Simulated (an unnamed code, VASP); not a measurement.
# C (Diamond): VASP beside the unnamed code

Aim: how closely do two programs agree when they are given the same cell, functional and k mesh? The cell comes out of the VASP series on this material, whose earlier steps may have relaxed, scaled or displaced it; both programs get it as it stands.

Method: plane waves, with VASP 6.6.1 beside it; relaxation of cell and atoms at PBEsol with D3(BJ), in the unnamed code.

### Step 1. The starting structure

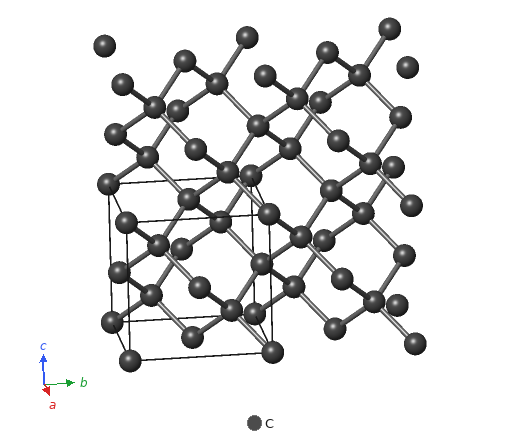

Start, viewed slightly off an axis; carbon dark grey. 1×2×2 cells are drawn. This picture shows the conventional cell, with its axes. Bonds to atoms that aren't drawn are left out. Some periodic images of atoms are drawn too.

As a file:

```cif
data_structure
_symmetry_space_group_name_H-M 'P 1'
_symmetry_Int_Tables_number 1
_cell_length_a 2.5079
_cell_length_b 2.5079
_cell_length_c 2.5079
_cell_angle_alpha 60.000
_cell_angle_beta 60.000
_cell_angle_gamma 60.000
_cell_volume 11.15
loop_
_atom_site_label
_atom_site_type_symbol
_atom_site_fract_x
_atom_site_fract_y
_atom_site_fract_z
_atom_site_occupancy
C1 C 0.75000 0.75000 0.75000 1
C2 C 0.50000 0.50000 0.50000 1
```

### Step 2. The unnamed code: relaxation of cell and atoms, PBEsol with D3(BJ)

The unnamed code runs on its default PAW (the set named soft_2) files.

The relaxed volume is the usual yardstick between codes: its relative difference is about their pressure difference at one cell divided by the bulk modulus.

Contents of input.yaml:

```yaml
crystal:
  lattice:
    - [0.0, 1.7733616075, 1.7733616075]
    - [1.7733616075, 0.0, 1.7733616075]
    - [1.7733616075, 1.7733616075, 0.0]
  atoms:
    - { symbol: C, position: [0.75, 0.75, 0.75] }
    - { symbol: C, position: [0.5, 0.5, 0.5] }
hamiltonian:
  xc: pbesol
  pseudopotentials: { kind: paw }
  dispersion: d3bj
kpoints:
  mp_grid: { grid: [14, 14, 14] }
scf:
  occupations: { method: gaussian, width: 0.03 }
relax:
  f_tol: 0.01
  max_steps: 60
  cell: { stress_tol: 0.05 }
output:
  forces: true
  stress: true
```

On the command line:

```bash
> dft run input.yaml --threads 4 --pin off --max-ram 9216MiB --backend cpu --events-out ev --progress --plain --runs-dir out
```

Numbers of over 12 decimals in the logs are rounded to 6 here.

Log:

```text
Engine: dft, aarch64-unknown-linux-gnu
Pseudopotentials: kind: paw
Pseudopotential: C, paw, valence charge 4, recommended cutoff 420 eV (normal), C.paw
Functional definition: PBEsol
  exchange = pbesol_x
  correlation = pbesol_c
Crystal: 2 atoms, lattice volume = 11.154 Å³
Basis set: ecut = 420 eV, 229 PW (Γ), exchange–correlation on 36×36×36 points (8 copies of the dense FFT grid, shifted against one another)
Bands: 8, of which v1, the nominal top of the filled ones, is band 4 counted from 1 (3 counted from 0)
Symmetry: 48 space group operations
Space group: Fd-3m (ITA 227), of the structure as read, at distance tolerance 2.2e-5 Å
k-points: 104 of 2744
Non-local potential: C, projectors of the file, l = 0: 2, l = 1: 2, l = 2: 1
PAW form: soft (Blöchl's): semilocal exchange-correlation on the pseudo side does not see the compensation charge
PAW frozen core: C, regenerated for the run's functional, and the local potential with it (the file was generated under x = pbe(κ = 0.804, μ = 0.219515), c = pbe(β = 0.066725))
PAW one-centre angular grid: C, 110 points (default); XC on 64 Gauss nodes
Initial density: superposition of atomic densities (neutral atoms: chi_scale 0, normalization atom), corrected by the library's trained network
Initial wavefunctions: pseudopotential atomic-orbital guess
Functional: x = pbesol(κ = 0.804, μ = 0.123457), c = pbesol(β = 0.046)
SCF iter   1: F=—  HF=-493.600037 eV  |F-HF|=—  |Δ(HF+E_count)|=         —  Δρ=5.94e-3  dr2=3.15e-3  ethr=1.77e-3  ⟨swp⟩=4.8  Hψ=5382  notcnv=0
preconditioner: auto → none  [insulator: Δε(μ)=4.022 eV  Ē_g=19.828 eV  σ=0.030 eV  W_gap=1.00  n_scr=0 (ndim 8)  ℏωp=31.4 eV  f_vac=0.000  D(μ)=0.00/eV (n_scr^D=0)  ε∞_Penn≈3.5]
SCF iter   2: F=—  HF=-493.599236 eV  |F-HF|=—  |Δ(HF+E_count)|=   8.00e-4  Δρ=2.38e-3  dr2=5.03e-4  ethr=3.94e-5  ⟨swp⟩=1.4  Hψ=1728  notcnv=0
SCF iter   3: F=—  HF=-493.599134 eV  |F-HF|=—  |Δ(HF+E_count)|=   1.03e-4  Δρ=2.15e-4  dr2=2.33e-6  ethr=6.29e-6  ⟨swp⟩=2.0  Hψ=1248  notcnv=0
SCF iter   4: F=—  HF=-493.599136 eV  |F-HF|=—  |Δ(HF+E_count)|=   1.98e-6  Δρ=3.23e-5  dr2=7.02e-8  ethr=2.91e-8  ⟨swp⟩=2.0  Hψ=1248  notcnv=0
iter 5 did not close the SCF: its close was put off for the readings that it lacked (scf_convergence_deferred on its scf_iter line)
SCF iter   5: F=-493.599136 eV  HF=-493.599136 eV  |F-HF|=8.46e-11  |Δ(HF+E_count)|=   2.65e-8  Δρ=3.88e-6  dr2=5.43e-10  ethr=8.77e-10  ⟨swp⟩=2.0  Hψ=1250  notcnv=0
SCF iter   6: F=-493.599136 eV  HF=-493.599136 eV  |F-HF|=0.00e0  |Δ(HF+E_count)|=  2.90e-11  Δρ=3.71e-8  dr2=3.21e-14  ethr=6.79e-12  ⟨swp⟩=1.0  Hψ=2436  notcnv=0
SCF 1 converged in 6 iterations: F = -493.599136 eV  dr2 = 3.21e-14
  greatest PAW one-centre occupation: 0.644 electrons in one spin orbital (limit 2), on the C atom at site 1 (counted from 0), in its partial waves of l = 0
relax step   1: F+E_penalty+E_count = -493.59913551 eV  Δ(F+E_penalty+E_count) = +0.000e0 eV  max|allowed force component| = 3.701e-17 eV/Å  Δτ_max = 0.0000 Å  P = -1.123 GPa  Ω = 11.154 Å³  (6 SCF iters, dr2 threshold 1.00e-7 eV, accepted)
[...]
relax step   2: F+E_penalty+E_count = -493.59932271 eV  Δ(F+E_penalty+E_count) = -1.872e-4 eV  max|allowed force component| = 1.261e-16 eV/Å  Δτ_max = 0.0000 Å  P = -0.435 GPa  Ω = 11.137 Å³  energy of the carried Pulay correction = +1.068e-4 eV  (6 SCF iters, dr2 threshold 2.00e-7 eV, accepted)
[...]
relax step   3: F+E_penalty+E_count = -493.59940416 eV  Δ(F+E_penalty+E_count) = -8.144e-5 eV  max|allowed force component| = 3.701e-17 eV/Å  Δτ_max = 0.0000 Å  P = +0.001 GPa  Ω = 11.127 Å³  energy of the carried Pulay correction = +1.742e-4 eV  (6 SCF iters, dr2 threshold 2.00e-7 eV, accepted)
[...]
relax step   4: F+E_penalty+E_count = -493.59919157 eV  Δ(F+E_penalty+E_count) = +2.126e-4 eV  max|allowed force component| = 1.388e-17 eV/Å  Δτ_max = 0.0000 Å  P = -0.028 GPa  Ω = 11.127 Å³  stress off target by 2.83e-2 GPa  SCF on the basis re-selected at this cell (its energy is not comparable with the rows above)  (7 SCF iters)
basis re-selected at this cell: Δ(F+E_penalty+E_count) = +2.126e-4 eV, ΔP = -0.030 GPa vs the last step (what re-selecting the basis moved, of the pressure what is left beyond the Pulay correction that the steps carried, after the strain that the cell walked since its last selection, with what the two solves' SCF thresholds leave and, on support functions, any second-order correction that the steps lacked; it is no m [...]
SCF converged after 7 iterations
Free energy (F): -493.599192 eV
Harris-Foulkes:  -493.599192 eV  (|F-HF|=1.14e-13)
Internal energy: -493.599192 eV  (E = F + TS)
E sigma→0 (E₀):  -493.599192 eV
Fermi energy:    15.667700 eV
--- Per-component energies (eV) ---
  E_band       = 36.127806
  E_kinetic    = 185.266073
  E_local      = -120.245939  (includes V_loc(G=0)·N_el)
  E_nonlocal   = 53.618736
  E_hartree    = 26.044388
  E_xc         = -97.074041
  E_vxc        = -120.896159  (∫ρ·V_xc dr)
  E_paw        = -190.778847  (= ΣΔE_a)
  E_vpaw       = -13.703697  (= ΣTr[D̂ρ^β])
  E_aug_tail   = 0.000016  (compensation charges beyond the density's cutoff)
  E_ewald      = -350.207383
  E_disp       = -0.264395  (pairwise vdW)
  E_core_change = 0.042201  (= ΣΔE_core)
  E_smearing   = -0.000000  (= −TS)
  E_closure    = 0.000000  (closes the sum)
  Σ components = -493.599192   (vs F -493.599192, Δ=0.00e0)
--- Forces (eV/Å), atoms counted from 1 ---
  atom   1  C     -0.00000000    -0.00000000    -0.00000000
  atom   2  C     -0.00000000     0.00000000     0.00000000
  max |Σ_I F_I| component: 5.55e-17 eV/Å
--- Stress (GPa, compression-positive) ---
       -0.028307      -0.000000      -0.000000
       -0.000000      -0.028307      -0.000000
       -0.000000      -0.000000      -0.028307
  P = ⅓ Tr σ = -0.0283 GPa (-0.283 kbar)
--- Relaxed structure (3 steps of the walk, 3 accepted, 1 SCFs on fresh bases) ---
  F+E_penalty+E_count = -493.59919157 eV   max|allowed force component| = 1.388e-17 eV/Å   (the final SCF, on the basis selected at the relaxed cell)
  cell:  # Å, volume = 11.1268 Å³
    - [0, 1.771933, 1.771933]
    - [1.771933, 0, 1.771933]
    - [1.771933, 1.771933, 0]
  atoms:
    - { symbol: C, position: [0.75, 0.75, 0.75] }
    - { symbol: C, position: [0.5, 0.5, 0.5] }
```

The job ended after 3.8 s (4 threads of Arm Neoverse V2, shared host; peak memory 0.3 GiB; 2.9 s of CPU time).

### Step 3. VASP: relaxation of cell and atoms, PBEsol with D3(BJ)

The same cell, functional, mesh and smearing now go to VASP, with its own data sets and cutoff.

Lines of VASP's logs that name or quote its potential files are left out.

Contents of INCAR:

```
SYSTEM = C
PREC = Accurate
ENCUT = 520
EDIFF = 1E-07
NELM = 100
ISMEAR = 0
SIGMA = 0.03
LREAL = .FALSE.
ALGO = Normal
GGA = PS
IVDW = 12
NBANDS = 10
LORBIT = 11
LWAVE = .FALSE.
LCHARG = .FALSE.
KPAR = 4
IBRION = 2
NSW = 50
ISIF = 3
EDIFFG = -0.002
```

Contents of POSCAR:

```
C
1.0
    0.0000000000      1.7733616075      1.7733616075
    1.7733616075      0.0000000000      1.7733616075
    1.7733616075      1.7733616075      0.0000000000
C
2
Direct
    0.7500000000      0.7500000000      0.7500000000
    0.5000000000      0.5000000000      0.5000000000
```

Contents of KPOINTS:

```
Automatic mesh
0
Gamma
14 14 14
0 0 0
```

PAW data sets: C (PBE family, release 64).

On the command line:

```bash
> mpirun -np 4 vasp_std
```

Log:

```text
[banner, memory and clock lines left out]
running    4 mpi-ranks, on    1 nodes
 distrk:  each k-point on    1 cores,    4 groups
 distr:  one band on    1 cores,    1 groups

 POSCAR found type information on POSCAR C
 POSCAR found :  1 types and       2 ions
|                                                                             |
|               ----> ADVICE to this user running VASP <----                  |
|                                                                             |
|     You enforced a specific xc type in the INCAR file but a different       |
|     [... a line on the potential file left out ...]
|     I HOPE YOU KNOW WHAT YOU ARE DOING!                                     |
|                                                                             |

 LDA part: xc-table for (Slater+PW92), standard interpolation
 POSCAR, INCAR and KPOINTS ok, starting setup
 FFT: planning ... GRIDC
 FFT: planning ... GRID_SOFT
 FFT: planning ... GRID
 WAVECAR not read
 entering main loop
       N       E                     dE             d eps       ncg     rms          rms(c)
DAV:   1    -0.951223473086E+00   -0.95122E+00   -0.48229E+03  2214   0.765E+02
DAV:   2    -0.196355663675E+02   -0.18684E+02   -0.18111E+02  2796   0.128E+02
DAV:   3    -0.199446274626E+02   -0.30906E+00   -0.30860E+00  2442   0.132E+01
DAV:   4    -0.199452319814E+02   -0.60452E-03   -0.60449E-03  2248   0.652E-01
DAV:   5    -0.199452328421E+02   -0.86062E-06   -0.85995E-06  2392   0.229E-02    0.572E+00
DAV:   6    -0.194280090060E+02    0.51722E+00   -0.28490E-01  2168   0.394E+00    0.337E+00
DAV:   7    -0.192480461612E+02    0.17996E+00   -0.33721E-01  2258   0.433E+00    0.716E-01
DAV:   8    -0.192485670709E+02   -0.52091E-03   -0.69118E-03  2206   0.710E-01    0.287E-02
DAV:   9    -0.192485823111E+02   -0.15240E-04   -0.15273E-05  2546   0.375E-02    0.207E-02
DAV:  10    -0.192485899471E+02   -0.76359E-05   -0.32800E-06  2212   0.174E-02    0.421E-03
DAV:  11    -0.192485898094E+02    0.13766E-06   -0.68004E-08  2548   0.247E-03    0.463E-04
DAV:  12    -0.192485897950E+02    0.14394E-07   -0.25552E-09  1138   0.552E-04
   1 F= -.19512274E+02 E0= -.19512274E+02  d E =-.195123E+02
 curvature:   0.00 expect dE= 0.000E+00 dE for cont linesearch  0.000E+00
 trial: gam= 0.00000 g(F)=  0.400E-48 g(S)=  0.456E-07 ort = 0.000E+00 (trialstep = 0.100E+01)
 search vector abs. value=  0.457E-07
 reached required accuracy - stopping structural energy minimisation
```

Parts of OUTCAR (step 3):

```text
ion  position               nearest neighbor table
   1  0.750  0.750  0.750-   2 1.54   2 1.54   2 1.54   2 1.54
   2  0.500  0.500  0.500-   1 1.54   1 1.54   1 1.54   1 1.54

  LATTYP: Found a face centered cubic cell.
 ALAT       =     3.5467232150

 Subroutine GETGRP returns: Found 48 space group operations
 (whereof 24 operations were pure point group operations)

The static configuration has the point symmetry T_d .
 The point group associated with its full space group is O_h .

 Found    104 irreducible k-points:

   k-points           NKPTS =    104   k-points in BZ     NKDIM =    104   number of bands    NBANDS=     10

   dimension x,y,z NGX =    20 NGY =   20 NGZ =   20
   dimension x,y,z NGXF=    40 NGYF=   40 NGZF=   40

   ENCUT  =  520.0 eV  38.22 Ry    6.18 a.u.   4.66  4.66  4.66*2*pi/ulx,y,z

   NELECT =       8.0000    total number of electrons

 k-points in reciprocal lattice and weights: Automatic mesh
   0.00000000  0.00000000  0.00000000       0.000
   0.07142857  0.00000000  0.00000000       0.003
   0.14285714  0.00000000  0.00000000       0.003
   0.21428571  0.00000000  0.00000000       0.003
   0.28571429  0.00000000  0.00000000       0.003
   0.35714286  0.00000000  0.00000000       0.003
   0.42857143  0.00000000  0.00000000       0.003
   0.50000000  0.00000000  0.00000000       0.001
   0.07142857  0.07142857  0.00000000       0.002
[...]
-0.28571429  0.42857143  0.21428571       0.009
  -0.28571429  0.50000000  0.21428571       0.004

 average (electrostatic) potential at core
       1 -45.2378       2 -45.2378

 E-fermi :  10.1114

 k-point     1 :       0.0000    0.0000    0.0000
  band No.  band energies     occupation
      1     -11.7952      2.00000
      2       9.9552      2.00000
      3       9.9552      2.00000
      4       9.9552      2.00000
      5      15.5408      0.00000
      6      15.5408      0.00000
      7      15.5408      0.00000
      8      23.7106      0.00000
      9      29.1315      0.00000
    ...

 k-point     2 :       0.0714    0.0000    0.0000
  band No.  band energies     occupation
      1     -11.6517      2.00000
      2       9.0016      2.00000
      3       9.7050      2.00000
      4       9.7050      2.00000
      5      15.8677      0.00000
      6      15.8677      0.00000
      7      16.1169      0.00000
      8      23.8153      0.00000
      9      29.3778      0.00000
    ...

 k-point     3 :       0.1429    0.0000    0.0000
  band No.  band energies     occupation
      1     -11.2228      2.00000
      2       6.9220      2.00000
      3       9.1251      2.00000
      4       9.1251      2.00000
      5      16.6296      0.00000
      6      16.6296      0.00000
      7      17.1171      0.00000
      8      24.1170      0.00000
      9      29.9514      0.00000
    ...

 Edisp (eV)   -0.26368

  Total       0.00079     0.00079     0.00079    -0.00000     0.00000    -0.00000
  in kB       0.11398     0.11398     0.11398    -0.00000     0.00000    -0.00000
  external pressure =        0.11 kB  Pullay stress =        0.00 kB

  energy-cutoff  :      520.00
  volume of cell :       11.15
      direct lattice vectors                 reciprocal lattice vectors
     0.000000000  1.773361608  1.773361608    -0.281950392  0.281950392  0.281950392
     1.773361608  0.000000000  1.773361608     0.281950392 -0.281950392  0.281950392
     1.773361608  1.773361608  0.000000000     0.281950392  0.281950392 -0.281950392

 POSITION                                       TOTAL-FORCE (eV/Angst)
 -----------------------------------------------------------------------------------
      2.66004      2.66004      2.66004         0.000000     -0.000000     -0.000000
      1.77336      1.77336      1.77336        -0.000000      0.000000      0.000000
 -----------------------------------------------------------------------------------
    total drift:                                0.000000     -0.000000      0.000000

  FREE ENERGIE OF THE ION-ELECTRON SYSTEM (eV)
  ---------------------------------------------------
  free  energy   TOTEN  =       -19.5122741353 eV

  energy  without entropy=      -19.5122741353  energy(sigma->0) =      -19.51227414

 reached required accuracy - stopping structural energy minimisation

 total charge
# of ion       s       p       d       tot
------------------------------------------
    1        0.827   1.760   0.000   2.587
    2        0.827   1.760   0.000   2.587
--------------------------------------------------
tot          1.653   3.520   0.000   5.174

[... 3 further parts left out ...]
```

### Step 4. Comparison

Known differences besides the PAW data sets themselves: both relaxations stop at a tolerance, which leaves soft axes loose, and VASP keeps its plane-wave basis; the cutoff is 420 eV in the unnamed code and 520 eV in VASP; the unnamed code makes its cores anew for this functional, VASP keeps those of its PBE data sets; VASP leaves aspherical gradient terms in its spheres out (LASPH is not set), the unnamed code keeps them; the unnamed code adds a Pulay correction to the stress that steers its cell, VASP none. Total energies have different zeros and are not compared.

Compared:

| quantity | unnamed code | VASP | difference |
| --- | --- | --- | --- |
| volume (Å³) | 11.13 | 11.15 | -0.24 % |
| edge a after relaxation, in the typed setting (Å) | 2.506 | 2.508 | -0.08 % |

The walks stopped with -0.03 GPa left in the unnamed code and 0.01 GPa in VASP; each walk ends within a tolerance, so the volume difference is uncertain by about these residues over the bulk modulus, most in soft cells.

### Step 5. What came out

- difference in volume (relaxation of cell and atoms, PBEsol with D3(BJ)): -0.24 %

**Reading.** The difference in volume is -0.24 % (relaxation of cell and atoms, PBEsol with D3(BJ)), within the 1.2 % picked in this series as the mark of a large difference, as far as the stopping tolerances let one tell. How closely two codes agree says nothing of how well the functional describes the real material.

[Lines on the potential files, build, host, timing and source positions are cut from VASP's logs without a mark.]

[Logs are printed without paths, hosts, clocks, repeated set-up lines and the standing remarks that a program may print on its own settings, such as how far it seeks lower states.]

[Hosts, paths, dates, database ids (printed as entryN), source tags and the programs' standing remarks are cut or masked in the printed files.]
